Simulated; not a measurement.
**Geometry relaxation, with input and output: CoGe₁₅Se₃₂ (charge +1) (part 1 of 3)**

System: CoGe₁₅Se₃₂ (defect cell, 48 atoms in the cell, total charge +1).
Method: DFT PBE, scalar-relativistic, plane waves, PAW, spin-polarised.

The structure derives from a Materials Project entry. It belongs to a series of runs on one base structure; here: Co on a Ge site (a), charge +1, atoms relaxed at the host's cell, started again with a moment of 4 μB.

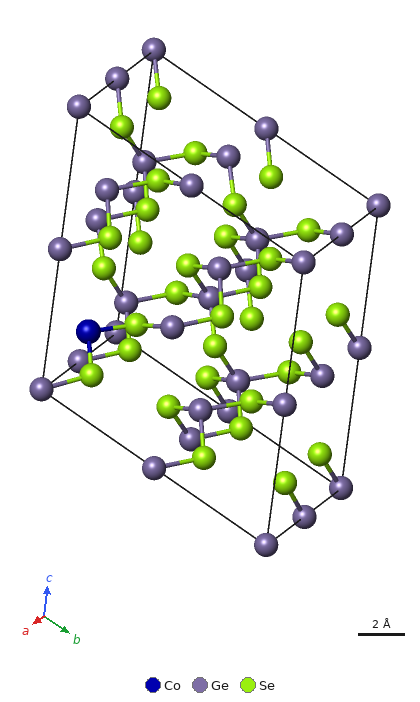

The starting structure (ball-and-stick view of the cell of the calculation, seen slightly off an axis).

Key numbers:

- outcome: converged
- electrons treated: 738
- free energy: −244577.4820 eV
- Fermi energy: 5.030 eV
- gap on the k-point mesh: none (metallic)
- net moment of the cell: 2.00 μB
- integrated absolute moment: 2.26 μB
- final volume: 1417.04 Å³
- largest force (length of the vector) at the end: 0.016 eV/Å
- hardware: 4 threads of AMD EPYC (Zen 5), 32 GiB of memory available, shared host
- wall time: 2.1 min (CPU time 8.1 min)
- peak memory: 7.3 GiB

The input:
```yaml
crystal:
  lattice:
    - [12.084847946, 0.0, 0.0]
    - [0.0, -12.084847946, 0.0]
    - [-6.042423973, 6.042423973, -9.7028459237]
  atoms:
    - { symbol: Co, position: [0.875, 0.125, 0.25], spin: 4.0 }
    - { symbol: Ge, position: [0.8762572398, 0.1247143592, 0.7515199108] }
    - { symbol: Ge, position: [0.3767067723, 0.1267067723, 0.2534135447] }
    - { symbol: Ge, position: [0.3731944484, 0.1237427602, 0.7484800892] }
    - { symbol: Ge, position: [0.8732932277, 0.6232932277, 0.2465864553] }
    - { symbol: Ge, position: [0.8752856408, 0.6247373289, 0.7484800892] }
    - { symbol: Ge, position: [0.375, 0.625, 0.25] }
    - { symbol: Ge, position: [0.3752626711, 0.6268055516, 0.7515199108] }
    - { symbol: Ge, position: [0.0002121378, 0.4989235392, 0.4969906942] }
    - { symbol: Ge, position: [-2.49959e-05, 0.5009877092, -0.000547434] }
    - { symbol: Ge, position: [0.4990122908, 0.5005224381, 0.500547434] }
    - { symbol: Ge, position: [0.4994775619, 0.4984648568, -0.000547434] }
    - { symbol: Ge, position: [-0.0032214436, 0.998067155, 0.4969906942] }
    - { symbol: Ge, position: [0.001932845, 0.9997878622, 1.0030093058] }
    - { symbol: Ge, position: [0.5015351432, 1.0000249959, 0.500547434] }
    - { symbol: Ge, position: [0.5010764608, 1.0032214436, 0.0030093058] }
    - { symbol: Se, position: [0.9407644296, 0.1790959266, 0.1391554445] }
    - { symbol: Se, position: [0.9369622822, 0.1792058613, 0.6247189705] }
    - { symbol: Se, position: [0.4414567265, 0.1842532349, 0.1306526545] }
    - { symbol: Se, position: [0.4345881224, 0.1786102105, 0.6227212967] }
    - { symbol: Se, position: [0.9329796451, 0.6798354878, 0.1209514092] }
    - { symbol: Se, position: [0.9370638737, 0.6788270926, 0.6219209] }
    - { symbol: Se, position: [0.4390528219, 0.6792252557, 0.1255839148] }
    - { symbol: Se, position: [0.4389795867, 0.6819423686, 0.6273434489] }
    - { symbol: Se, position: [0.8213897895, 0.3118668257, 0.8772787033] }
    - { symbol: Se, position: [0.8209040734, 0.3016089851, 0.3608445555] }
    - { symbol: Se, position: [0.3180576314, 0.3116361377, 0.8726565511] }
    - { symbol: Se, position: [0.3201645122, 0.3120282359, 0.3790485908] }
    - { symbol: Se, position: [0.8207941387, 0.8122433118, 0.8752810295] }
    - { symbol: Se, position: [0.8157467651, 0.8108040719, 0.3693473455] }
    - { symbol: Se, position: [0.3211729074, 0.8151429737, 0.8780791] }
    - { symbol: Se, position: [0.3207747443, 0.8134689071, 0.3744160852] }
    - { symbol: Se, position: [0.0399404821, 0.0592355704, 0.3608445555] }
    - { symbol: Se, position: [0.0569061926, 0.0629361263, 0.8780791] }
    - { symbol: Se, position: [0.5588840786, 0.0670203549, 0.3790485908] }
    - { symbol: Se, position: [0.5544868908, 0.0630377178, 0.8752810295] }
    - { symbol: Se, position: [0.0536005804, 0.5585432735, 0.3693473455] }
    - { symbol: Se, position: [0.0545989196, 0.5610204133, 0.8726565511] }
    - { symbol: Se, position: [0.5536413409, 0.5609471781, 0.3744160852] }
    - { symbol: Se, position: [0.5558889138, 0.5654118776, 0.8772787033] }
    - { symbol: Se, position: [0.1877566882, 0.4455131092, 0.6247189705] }
    - { symbol: Se, position: [0.1865310929, 0.4463586591, 0.1255839148] }
    - { symbol: Se, position: [0.6881331743, 0.4441110862, 0.6227212967] }
    - { symbol: Se, position: [0.6879717641, 0.4411159214, 0.1209514092] }
    - { symbol: Se, position: [0.1848570263, 0.9430938074, 0.6219209] }
    - { symbol: Se, position: [0.1891959281, 0.9463994196, 0.1306526545] }
    - { symbol: Se, position: [0.6883638623, 0.9454010804, 0.6273434489] }
    - { symbol: Se, position: [0.6983910149, 0.9600595179, 0.1391554445] }
  host:
    lattice:
      - [-3.0212119865, 3.0212119865, 4.8514229619]
      - [3.0212119865, -3.0212119865, 4.8514229619]
      - [3.0212119865, 3.0212119865, -4.8514229619]
    atoms:
      - { symbol: Ge, position: [0.75, 0.25, 0.5] }
      - { symbol: Ge, position: [0.0, 0.0, 0.0] }
      - { symbol: Se, position: [0.6400250777, 0.625, 0.5150250777] }
      - { symbol: Se, position: [0.375, 0.8900250777, 0.0150250777] }
      - { symbol: Se, position: [0.875, 0.3599749223, 0.9849749223] }
      - { symbol: Se, position: [0.1099749223, 0.125, 0.4849749223] }
total_charge: 1
basis:
  ecutwfc: 420
  xc_grid: 2
kpoints:
  mp_grid: { grid: [2, 2, 2], shift: [0.0, 0.0, 0.0] }
hamiltonian:
  xc: pbe
scf:
  occupations: { method: gaussian, width: 0.01 }
output:
  forces: true
  stress: false
  eigenvalues: true
  populations: true
  charged_corrections:
    defect_position: [0.875, 0.125, 0.25]
    epsilon: [[10.0545, 0.0, 0.0], [0.0, 10.0545, 0.0], [0.0, 0.0, 11.2874]]
  write_density: true
  write_potential: true
  elf: true
  volumetric_format: npy
magnetization:
  spin_polarized: true
relax:
  adjacent_minimum: "off"
  f_tol: 0.025
  max_steps: 45
```

Command:
```bash
dft run input.yaml --threads 4 --pin off --max-ram 10240MiB --backend cpu --events-out ev --progress --plain --runs-dir out
```

Log:
```
Warning: where an SCF of this run starts from atoms to list the orders of its open shells, Co (site 0, from 0) starts with 3.00 μB on its 3d shell, in the place of the 4.00 μB that the deck gives it: its open shells can hold no more by Hund's first rule. To start from spheres of the given moment, type scf.initial_density.shell_occupations: []
Engine: dft, x86_64-unknown-linux-gnu
Pseudopotentials: kind: paw
Pseudopotential: Co, paw, valence charge 17, recommended cutoff 420 eV (normal), Co.paw
Pseudopotential: Ge, paw, valence charge 14, recommended cutoff 420 eV (normal), Ge.paw
Pseudopotential: Se, paw, valence charge 16, recommended cutoff 420 eV (normal), Se.paw
Functional definition: PBE
  parameter kappa = 0.804
  parameter beta = 0.06672455060314922
  exchange = pbe_x(kappa = kappa, mu = beta*pi^2/3)
  correlation = pbe_c(beta = beta)
Crystal: 48 atoms, lattice volume = 1417.038 Å³
Basis set: ecut = 420 eV, 27673 PW (Γ), exchange–correlation on 162×162×180 points (8 copies of the dense FFT grid, shifted against one another)
Bands: 446, of which v1, the nominal top of the filled ones, is band 369 counted from 1 (368 counted from 0)
Symmetry: 4 space group operations
Space group: I-4 (ITA 82), of the structure as read, at distance tolerance 1.1e-4 Å
Magnetic group: BNS 82.39 (UNI 699), of the structure as read, at distance tolerance 1.1e-4 Å
k-points: 4 of 8
Non-local potential: Co, projectors of the file, l = 0: 3, l = 1: 2, l = 2: 3, l = 3: 1
Non-local potential: Ge, projectors of the file, l = 0: 2, l = 1: 2, l = 2: 3, l = 3: 1
Non-local potential: Se, projectors of the file, l = 0: 2, l = 1: 2, l = 2: 3, l = 3: 1
PAW form: soft (Blöchl's): semilocal exchange-correlation on the pseudo side does not see the compensation charge
PAW one-centre angular grid: Co, 590 points (default); XC on 64 Gauss nodes
PAW one-centre angular grid: Ge, 590 points (default); XC on 64 Gauss nodes
PAW one-centre angular grid: Se, 590 points (default); XC on 64 Gauss nodes
Initial density: superposition of atomic densities (chi_scale 0.1, normalization cell, long waves kept (reshape's long-wave potential 0.23 eV rms))
Starting moments: Σ|m| = 4 μB on 1 of 48 sites
Initial wavefunctions: pseudopotential atomic-orbital guess
Functional: x = pbe(κ = 0.804, μ = 0.2195149727645171), c = pbe(β = 0.06672455060314922)
SCF iter   1: F=—  HF=-244579.784399 eV  |F-HF|=—  |Δ(HF+E_count)|=         —  Δρ=3.65e-2 (↑1.75e-2 ↓3.65e-2)  dr2=6.56e1  dr2_m=2.04e0  M=2.442 μB ∫|m|=3.320 μB  β_m=0.30  ethr=3.10e-3  ⟨swp⟩=5.5  Hψ=12409  notcnv=0  defer=97
Mixer restart at iter 1: flushing history
preconditioner: auto → Kerker (q_TF=auto, 2.447 Å⁻¹)  [metal: Δε(μ)=0.002 eV  Ē_g=9.982 eV  σ=0.010 eV  W_gap=0.10  n_scr=346 (ndim 8)  ℏωp=15.9 eV  f_vac=0.131  D(μ)=86.63/eV (n_scr^D=894)]
spin=Collinear: Kerker preconditioning applied to the charge; magnetization (m = ρ↑ − ρ↓) channel mixes plain (no charge-response kernel on spin).
SCF iter   2: F=—  HF=-244580.304705 eV  |F-HF|=—  |Δ(HF+E_count)|=   5.20e-1  Δρ=1.49e-2 (↑1.26e-2 ↓1.49e-2)  dr2=2.16e1  dr2_m=5.22e-1  M=3.256 μB ∫|m|=3.695 μB  β_m=0.39  ethr=3.10e-3  ⟨swp⟩=2.5  Hψ=7151  notcnv=0  defer=512
SCF iter   3: F=—  HF=-244578.298045 eV  |F-HF|=—  |Δ(HF+E_count)|=    2.01e0  Δρ=1.22e-2 (↑6.95e-3 ↓1.22e-2)  dr2=1.19e1  dr2_m=4.29e-1  M=2.823 μB ∫|m|=3.580 μB  β_m=0.46  ethr=2.93e-3  ⟨swp⟩=2.0  Hψ=4505  notcnv=0  defer=547
SCF iter   4: F=—  HF=-244576.884833 eV  |F-HF|=—  |Δ(HF+E_count)|=    1.41e0  Δρ=9.72e-3 (↑9.72e-3 ↓2.64e-3)  dr2=1.09e0  dr2_m=2.98e-1  M=2.001 μB ∫|m|=2.801 μB  β_m=0.73  ethr=1.61e-3  ⟨swp⟩=2.9  Hψ=4560  notcnv=0  defer=557
SCF iter   5: F=—  HF=-244577.369268 eV  |F-HF|=—  |Δ(HF+E_count)|=   4.84e-1  Δρ=4.21e-3 (↑4.21e-3 ↓1.65e-3)  dr2=4.42e-1  dr2_m=3.08e-2  M=2.000 μB ∫|m|=2.484 μB  β_m=0.86  ethr=1.48e-4  ⟨swp⟩=3.0  Hψ=7059  notcnv=0  defer=567
SCF iter   6: F=—  HF=-244577.464618 eV  |F-HF|=—  |Δ(HF+E_count)|=   9.54e-2  Δρ=7.26e-4 (↑5.38e-4 ↓7.26e-4)  dr2=4.34e-2  dr2_m=8.08e-4  M=2.000 μB ∫|m|=2.342 μB  β_m=0.90  ethr=5.99e-5  ⟨swp⟩=3.0  Hψ=6657  notcnv=0  defer=567
preconditioner: auto → Resta (q_TF=auto, 2.447 Å⁻¹)  ε∞=3.6  [insulator: Δε(μ)=0.028 eV  Ē_g=9.780 eV  σ=0.010 eV  W_gap=0.95  n_scr=346 (ndim 8)  ℏωp=15.9 eV  f_vac=0.169  D(μ)=6.06/eV (n_scr^D=14)  ε∞_Penn≈3.6]
spin=Collinear: Resta preconditioning applied to the charge; magnetization (m = ρ↑ − ρ↓) channel mixes plain (no charge-response kernel on spin).
SCF iter   7: F=—  HF=-244577.479655 eV  |F-HF|=—  |Δ(HF+E_count)|=         —  Δρ=1.61e-3 (↑4.47e-4 ↓1.61e-3)  dr2=5.11e-2  dr2_m=5.25e-3  M=2.000 μB ∫|m|=2.317 μB  β_m=0.90  ethr=5.88e-6  ⟨swp⟩=2.0  Hψ=7038  notcnv=0  defer=567
SCF iter   8: F=—  HF=-244577.483370 eV  |F-HF|=—  |Δ(HF+E_count)|=   3.72e-3  Δρ=8.38e-4 (↑4.56e-4 ↓8.38e-4)  dr2=2.89e-2  dr2_m=6.50e-4  M=2.000 μB ∫|m|=2.304 μB  β_m=0.87  ethr=5.88e-6  ⟨swp⟩=2.4  Hψ=6572  notcnv=0  defer=567
SCF iter   9: F=—  HF=-244577.481790 eV  |F-HF|=—  |Δ(HF+E_count)|=   1.58e-3  Δρ=2.86e-4 (↑1.35e-4 ↓2.86e-4)  dr2=2.88e-3  dr2_m=1.30e-4  M=2.000 μB ∫|m|=2.296 μB  β_m=0.91  ethr=3.92e-6  ⟨swp⟩=2.0  Hψ=5094  notcnv=0  defer=567
SCF iter  10: F=—  HF=-244577.482024 eV  |F-HF|=—  |Δ(HF+E_count)|=   2.34e-4  Δρ=4.96e-5 (↑4.92e-5 ↓4.96e-5)  dr2=4.77e-4  dr2_m=2.17e-6  M=2.000 μB ∫|m|=2.292 μB  β_m=0.85  ethr=3.90e-7  ⟨swp⟩=2.0  Hψ=6551  notcnv=0  defer=567
SCF iter  11: F=—  HF=-244577.482001 eV  |F-HF|=—  |Δ(HF+E_count)|=   2.31e-5  Δρ=3.48e-5 (↑2.09e-5 ↓3.48e-5)  dr2=7.49e-5  dr2_m=1.79e-6  M=2.000 μB ∫|m|=2.289 μB  β_m=0.84  ethr=6.47e-8  ⟨swp⟩=2.0  Hψ=6008  notcnv=0  defer=567
SCF iter  12: F=—  HF=-244577.482006 eV  |F-HF|=—  |Δ(HF+E_count)|=   5.04e-6  Δρ=1.46e-5 (↑9.92e-6 ↓1.46e-5)  dr2=7.95e-6  dr2_m=1.92e-7  M=2.000 μB ∫|m|=2.289 μB  β_m=0.82  ethr=1.01e-8  ⟨swp⟩=2.0  Hψ=6523  notcnv=0  defer=567
SCF iter  13: F=-244577.482011 eV  HF=-244577.482011 eV  |F-HF|=6.15e-7  |Δ(HF+E_count)|=   5.45e-6  Δρ=6.01e-6 (↑4.14e-6 ↓6.01e-6)  dr2=1.82e-6  dr2_m=1.35e-7  M=2.000 μB ∫|m|=2.289 μB  ethr=1.08e-9  ⟨swp⟩=14.2  Hψ=31391  notcnv=0
SCF 1 converged in 13 iterations: F = -244577.482011 eV  dr2 = 1.82e-6
  greatest PAW one-centre occupation: 1.001 electrons in one spin orbital (limit 2), on the Co atom at site 0 (counted from 0), in its partial waves of l = 1
relax step   1: F+E_penalty+E_count = -244577.48201056 eV  Δ(F+E_penalty+E_count) = +0.000e0 eV  max|allowed force component| = 1.571e-2 eV/Å  Δτ_max = 0.0000 Å  (13 SCF iters, dr2 threshold 1.56e-5 eV, accepted)
Initial density: handed on by an earlier stage of this run
Starting moments: Σ|m| = 4 μB on 1 of 48 sites; this step starts from the density that it was given
Initial wavefunctions: those handed on with the density
iter 1 solved again at ethr=2.05e-10 eV; its pass at ethr=3.10e-3 eV (dr2=1.51e-6 eV) is discarded
SCF iter   1: F=—  HF=-244577.482011 eV  |F-HF|=—  |Δ(HF+E_count)|=         —  Δρ=5.16e-6 (↑5.16e-6 ↓4.32e-6)  dr2=1.51e-6  dr2_m=1.40e-8  M=2.000 μB ∫|m|=2.289 μB  β_m=0.65  ethr=2.05e-10  ⟨swp⟩=1.0  Hψ=9896  notcnv=0
preconditioner: auto → Resta (q_TF=auto, 2.447 Å⁻¹)  ε∞=3.6  [insulator: Δε(μ)=0.026 eV  Ē_g=9.771 eV  σ=0.010 eV  W_gap=0.93  n_scr=346 (ndim 8)  ℏωp=15.9 eV  f_vac=0.174  D(μ)=7.69/eV (n_scr^D=22)  ε∞_Penn≈3.6]
spin=Collinear: Resta preconditioning applied to the charge; magnetization (m = ρ↑ − ρ↓) channel mixes plain (no charge-response kernel on spin).
SCF iter   2: F=—  HF=-244577.482011 eV  |F-HF|=—  |Δ(HF+E_count)|=   2.34e-7  Δρ=4.63e-6 (↑4.63e-6 ↓3.38e-6)  dr2=8.13e-7  dr2_m=8.45e-9  M=2.000 μB ∫|m|=2.289 μB  β_m=0.40  ethr=2.05e-10  ⟨swp⟩=2.0  Hψ=6523  notcnv=0
SCF iter   3: F=—  HF=-244577.482011 eV  |F-HF|=—  |Δ(HF+E_count)|=   5.34e-8  Δρ=1.60e-6 (↑1.42e-6 ↓1.60e-6)  dr2=2.07e-7  dr2_m=3.08e-9  M=2.000 μB ∫|m|=2.289 μB  β_m=0.64  ethr=1.10e-10  ⟨swp⟩=2.0  Hψ=6523  notcnv=0
SCF iter   4: F=—  HF=-244577.482012 eV  |F-HF|=—  |Δ(HF+E_count)|=   3.61e-7  Δρ=1.42e-6 (↑9.14e-7 ↓1.42e-6)  dr2=8.71e-8  dr2_m=1.34e-9  M=2.000 μB ∫|m|=2.289 μB  β_m=0.62  ethr=2.80e-11  ⟨swp⟩=2.0  Hψ=4602  notcnv=0
SCF iter   5: F=—  HF=-244577.482012 eV  |F-HF|=—  |Δ(HF+E_count)|=   6.19e-8  Δρ=7.10e-7 (↑7.02e-7 ↓7.10e-7)  dr2=1.04e-8  dr2_m=5.56e-9  M=2.000 μB ∫|m|=2.289 μB  β_m=0.81  ethr=1.18e-11  ⟨swp⟩=2.0  Hψ=6523  notcnv=0
SCF iter   6: F=-244577.482012 eV  HF=-244577.482012 eV  |F-HF|=5.13e-8  |Δ(HF+E_count)|=   9.20e-9  Δρ=9.81e-7 (↑8.44e-7 ↓9.81e-7)  dr2=5.50e-8  dr2_m=2.02e-10  M=2.000 μB ∫|m|=2.289 μB  ethr=1.41e-12  ⟨swp⟩=5.2  Hψ=20028  notcnv=0
SCF 2 converged in 6 iterations: F = -244577.482012 eV  dr2 = 5.50e-8
relax step   2: F+E_penalty+E_count = -244577.48201172 eV  Δ(F+E_penalty+E_count) = -1.159e-6 eV  max|allowed force component| = 1.580e-2 eV/Å  Δτ_max = 0.0000 Å  (6 SCF iters, accepted)
```

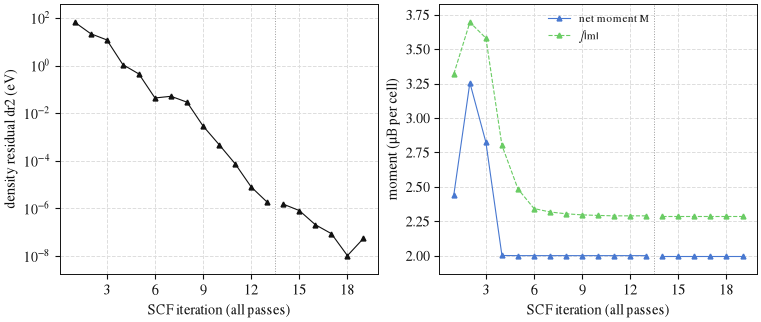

Convergence of the self-consistent field: density residual dr2 and magnetic moment against the SCF iteration. The dotted lines part the SCF passes of the relaxation: geometry steps, rejected trials and re-solves on a re-selected basis. The passes take 13 and 6 iterations. The net moment goes from 2.4 to 2.0 μB per cell, with excursions between 2.0 and 3.3 on the way.

```
SCF converged after 6 iterations
Magnetization: 2.0000 μB (370.0000 up, 368.0000 down)
Absolute magnetization: 2.2648 μB (∫|ρ↑−ρ↓|, with the PAW one-centre terms)
Spin contamination: 0.1332 ħ² per cell (⟨S²⟩ above its minimum at these occupations)
Per-site moments (μB) at R_I (Å): [(1.1395685446279713, 0.9272744082838799), (0.001394811859991334, 0.9907897688594175), (-0.00016486912004427378, 0.9898588598791452), (0.0013948118599912593, 0.9907897688594172), (-0.00016486912004474012, 0.9898588598791447), (0.0013948118599911327, 0.9907897688594175), (0.00022258199800365562, 0.9904619231712064), (0.0013948118599912311, 0.9907897688594174), (-2.4076009989921903e-6, 0.9904852897341434), (0.00048084176479524414, 0.9889610354973004), (0.0004808417647951808, 0.9889610354973002), (0.00048084176479522116, 0.9889610354973005), (-2.4076009992541746e-6, 0.9904852897341434), (-2.4076009992620304e-6, 0.990485289734144), (0.0004808417647948093, 0.9889610354973), (-2.407600999361384e-6, 0.990485289734144), (0.08392013970455924, 0.9272744082838801), (0.0016798383594593606, 0.9915905532107937), (0.0063753209555912375, 0.990485289734144), (-0.002077938282790888, 0.9907897688594172), (0.0029839827443384724, 0.9898588598791447), (-0.0068992837432995755, 0.9923997933471768), (0.0009298742462033306, 0.9889610354973005), (-0.00030382923150394945, 0.9908598602014007), (-0.002077938282791105, 0.9907897688594175), (0.08392013970455929, 0.9272744082838804), (-0.00030382923150368594, 0.9908598602014012), (0.002983982744338615, 0.9898588598791452), (0.0016798383594594719, 0.9915905532107935), (0.006375320955591259, 0.9904852897341434), (-0.006899283743299326, 0.9923997933471764), (0.0009298742462034947, 0.9889610354973), (0.08392013970455936, 0.9272744082838799), (-0.0068992837432995694, 0.9923997933471773), (0.002983982744338461, 0.9898588598791455), (0.0016798383594591188, 0.9915905532107948), (0.006375320955590904, 0.9904852897341434), (-0.0003038292315039905, 0.9908598602014013), (0.0009298742462032743, 0.9889610354973002), (-0.0020779382827913226, 0.9907897688594174), (0.0016798383594591995, 0.9915905532107937), (0.0009298742462034748, 0.9889610354973004), (-0.002077938282791282, 0.9907897688594175), (0.00298398274433847, 0.9898588598791457), (-0.0068992837432992485, 0.9923997933471772), (0.006375320955591262, 0.990485289734144), (-0.00030382923150366203, 0.9908598602014015), (0.08392013970455972, 0.9272744082838807)]
Free energy (F): -244577.482012 eV
Harris-Foulkes:  -244577.482012 eV  (|F-HF|=5.13e-8)
```
